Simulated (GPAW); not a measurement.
# Local fields in the response of AlAs

AlAs, cubic, space group F4̄3m (No. 216), a = 5.661 Å. The response was computed with LDA in GPAW, with local fields in the random-phase approximation (RPA), on a mesh of 22 × 22 × 22 k-points, with Lorentzian lines of 0.20 eV full width, widened afterwards by a Gaussian of 0.21 eV to dampen the ripples of the k-mesh.

The dashed curve comes from the same bands and matrix elements, but takes the inner field as uniform.

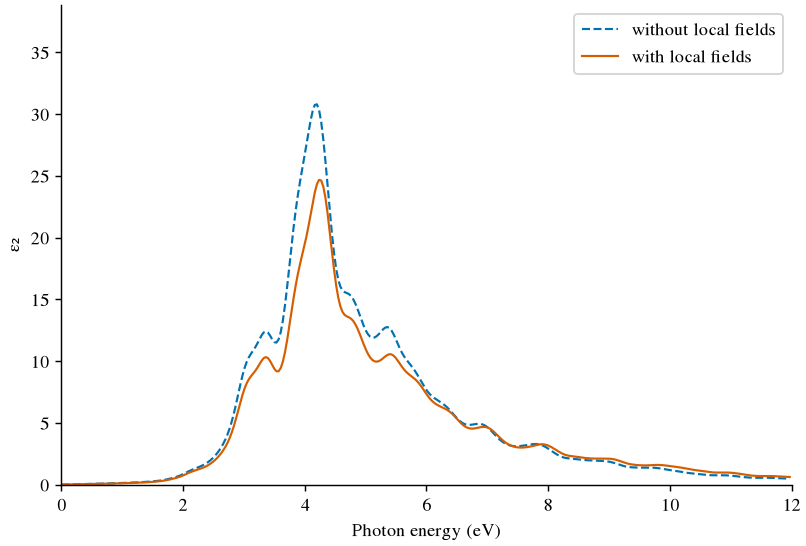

Local fields take the electrons' dielectric constant ε∞ from 10.20 to 8.89, a change of −12.9 %. Over the range shown they shrink the area under ε₂ by 12 %. The tallest peak of ε₂ stays near 4.2 eV while its height goes from 30.8 to 24.7.

Small bumps, above all near the onset, can be left over from the k-mesh. The attraction between electron and hole is left out; it would move strength to lower energies. The smallest gap of all, 1.34 eV on the mesh, is indirect; the weak absorption that sets in there needs phonons and is missing here. LDA as a rule gives too small gaps, so direct absorption probably starts at a higher energy in the real crystal.

Wall times in the study that this comes from, which may hold more runs than are used here (GPAW, LDA, AlAs, 2 atoms, cutoff 450 eV), all on 1 thread of Intel Xeon at 2.70GHz, shared host:

| run | k-mesh | local-field cutoff | wall time |
| --- | --- | --- | --- |
| SCF | 7×7×7 | – | 5 s |
| states at fixed density | 22×22×22 | – | 2.7 min |
| dielectric function | 22×22×22 | 100 eV | 33 s |

Each time is that of one step. Some steps read the files of earlier runs, which need not all be listed here.
